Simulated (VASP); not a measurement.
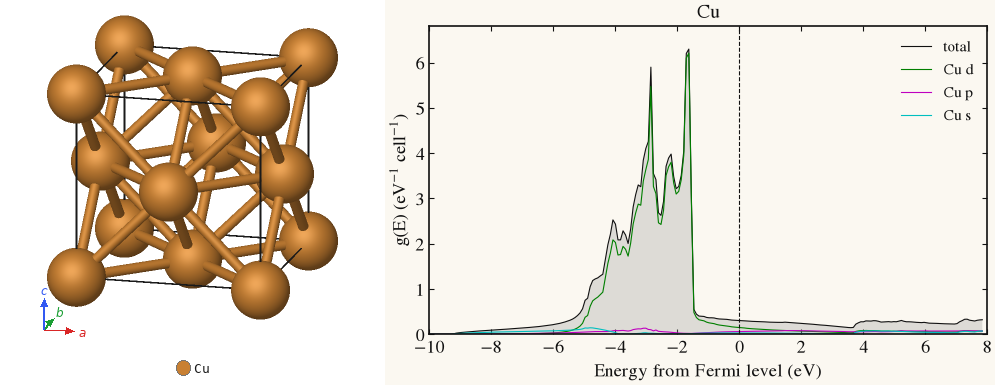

Density of states, beside the structure. Energies are counted from the Fermi level. The partial curves are projected inside the PAW spheres; the rest of the total lies in parts that aren't drawn and between the spheres.

Input of the run:

POSCAR:
```
Cu                                      
1.0
    0.0000000000      1.8174361622      1.8174361622
    1.8174361622     -0.0000000000      1.8174361622
    1.8174361622      1.8174361622      0.0000000000
  Cu            
     1
Direct
     1.0000000000000000    0.0000000000000000    0.0000000000000000
```

INCAR.step1:
```
SYSTEM = Cu
ALGO     = Normal         ! electronic algorithm
EDIFF    = 1E-7           ! SCF threshold, eV
ENCUT    = 520            ! plane-wave cutoff, eV
GGA      = PE             ! functional
ISIF     = 2              ! what is computed and relaxed
ISMEAR   = 0              ! smearing method
LASPH    = .True.         ! aspherical terms in the spheres
LCHARG   = .True.         ! write CHGCAR
LMAXMIX  = 4              ! l up to which the mixer works
LREAL    = .False.        ! projectors in reciprocal space
LWAVE    = .False.        ! write WAVECAR
NELM     = 80             ! most SCF steps
PREC     = Accurate       ! precision mode
SIGMA    = 0.3            ! smearing width, eV
```

KPOINTS.step1:
```
k-points
0
Gamma
  20 20 20
  0 0 0
```

INCAR.step2:
```
SYSTEM = Cu
ALGO     = Normal         ! electronic algorithm
EDIFF    = 1E-7           ! SCF threshold, eV
ENCUT    = 520            ! plane-wave cutoff, eV
GGA      = PE             ! functional
ICHARG   = 11             ! starting density
ISIF     = 2              ! what is computed and relaxed
ISMEAR   = -5             ! smearing method
LASPH    = .True.         ! aspherical terms in the spheres
LCHARG   = .False.        ! write CHGCAR
LMAXMIX  = 4              ! l up to which the mixer works
LORBIT   = 11             ! projections on sites
LREAL    = .False.        ! projectors in reciprocal space
LWAVE    = .False.        ! write WAVECAR
NEDOS    = 1001           ! points of the DOS
NELM     = 80             ! most SCF steps
PREC     = Accurate       ! precision mode
SIGMA    = 0.3            ! smearing width, eV
```

KPOINTS.step2:
```
k-points
0
Gamma
  30 30 30
  0 0 0
```

System: fcc Cu, space group Fm-3m, 1 atom in the primitive cell.

Computed with VASP: PBE, VASP PAW PBE potentials, release 64 (Cu), no spin polarisation, no spin-orbit coupling, 20×20×20 k mesh in the self-consistent step, 520 eV cutoff, Gaussian smearing of 0.3 eV.

What is the density of states at the Fermi level?

Answer. It is a metal. The density of states at the Fermi level is about 0.31 per eV and cell (mean within 0.25 eV).

Which states dominate at the Fermi level?

Answer. By projected weight, the states within 0.3 eV of the Fermi level are Cu d (62 %), Cu p (25 %) and Cu s (13 %).

The density of states was taken on a 30×30×30 mesh with the tetrahedron method. The cell was derived from a database entry in an earlier step, so it needn't be the measured one.

The VASP run behind this took 27 s (wall time) on one MPI rank of Intel Xeon 6975P-C (Granite Rapids). The command was `mpirun -np 1 vasp_std > vasp.out`. The host was shared with other jobs, which can slow a run.
